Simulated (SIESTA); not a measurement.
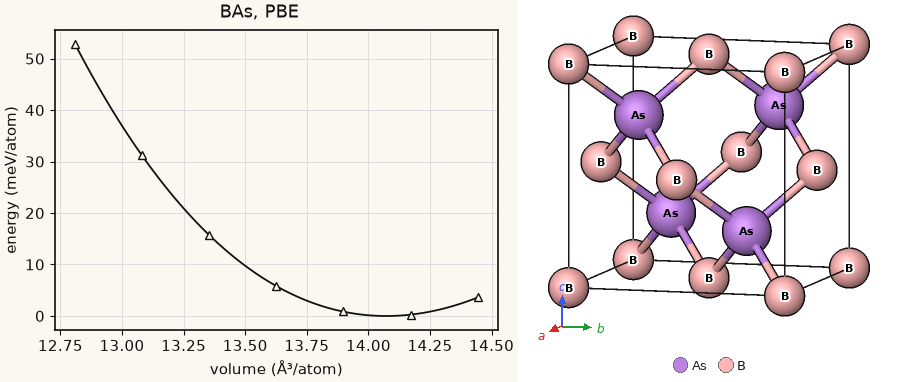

The figure shows the energy against volume for BAs, space group F-43m (No. 216). The conventional cell is drawn beside the plot.

Structure:
```yaml
crystal:
  lattice:
    - [0.00000, 2.38850, 2.38850]
    - [2.38850, 0.00000, 2.38850]
    - [2.38850, 2.38850, 0.00000]
  atoms:
    - { symbol: As, position: [0.75000, 0.75000, 0.75000] }
    - { symbol: B, position: [0.00000, 0.00000, 0.00000] }
```

Calculation (SIESTA 5.4.2): DFT in numerical atomic orbitals with pseudopotentials, no spin polarisation; energies at scaled volumes of the given cell, shape and fractions fixed, counted from the fit's minimum, third-order Birch-Murnaghan fit. Level: PBE.

k mesh 10×10×10; occupations Fermi–Dirac; smearing width 0.05 eV; potentials PseudoDojo 0.4 standard, converted to PSML; program settings basis TZP, mesh cutoff 500 Ry.

How stiff is the solid, and where is its volume at rest?

A third-order Birch–Murnaghan fit gives V0 = 14.07 Å³/atom, B0 = 124 GPa and B′ = 5.0.

Run time: the PBE equation of state behind this (2 atoms in its input) took 4.9 min (wall time) on one thread of AMD EPYC 7R43 (Zen 3). The host was shared, so the time is rough.
